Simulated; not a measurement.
# Infrared lines of AlAs

AlAs in the hexagonal space group P6₃mc; a = 3.971 Å and c = 6.529 Å. Zone-centre modes computed with LDA by linear response (a plane-wave cutoff of 420 eV and 9 × 9 × 4 k-points), at the computed lattice constants. Each line is drawn with a width of 8 cm⁻¹, chosen for the plot; the lines are those of transverse modes, and the longitudinal ones of polar modes lie higher.

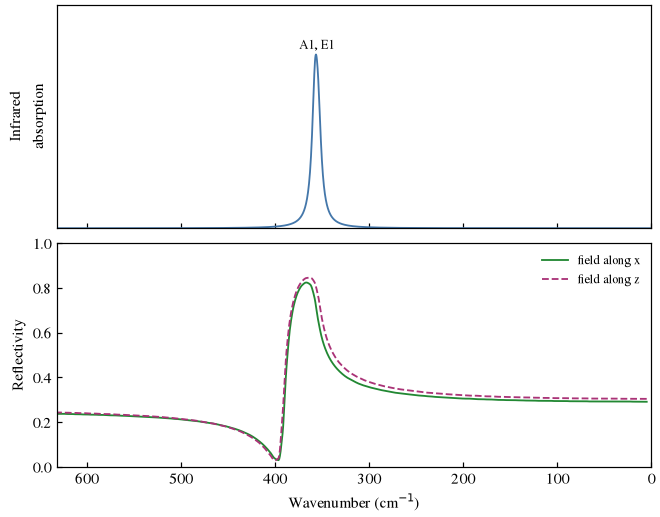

## Exercises

1. At which wavenumber is the strongest infrared line?
2. How many lines does the infrared spectrum show, counting those above 3 % of the strongest?

## Answers

1. 357.3 cm⁻¹.
2. Two, although there are 9 optical modes at the zone centre.

| frequency (cm⁻¹) | modes | infrared (strongest = 100) |
| --- | --- | --- |
| 68.2 | 2 | 0 |
| 210.7 | 1 | 0 |
| 346.4 | 2 | 0 |
| 354.0 | 1 | 59 |
| 357.3 | 2 | 100 |
| 363.6 | 1 | 0 |

With the field along x more than 80 % of the light is reflected from about 360 to 375 cm⁻¹: the reststrahlen band. The reflectivity treats each mode as an oscillator whose damping is assumed to be 2 % of its frequency.

AlAs normally takes another structure (F4̄3m).

Cost of the run (DFPT phonons, LDA, AlAs, 4 atoms, k-mesh 9×9×4, cutoff 420 eV): 2.3 min of wall time on 2 threads of Arm Neoverse V2, shared host.
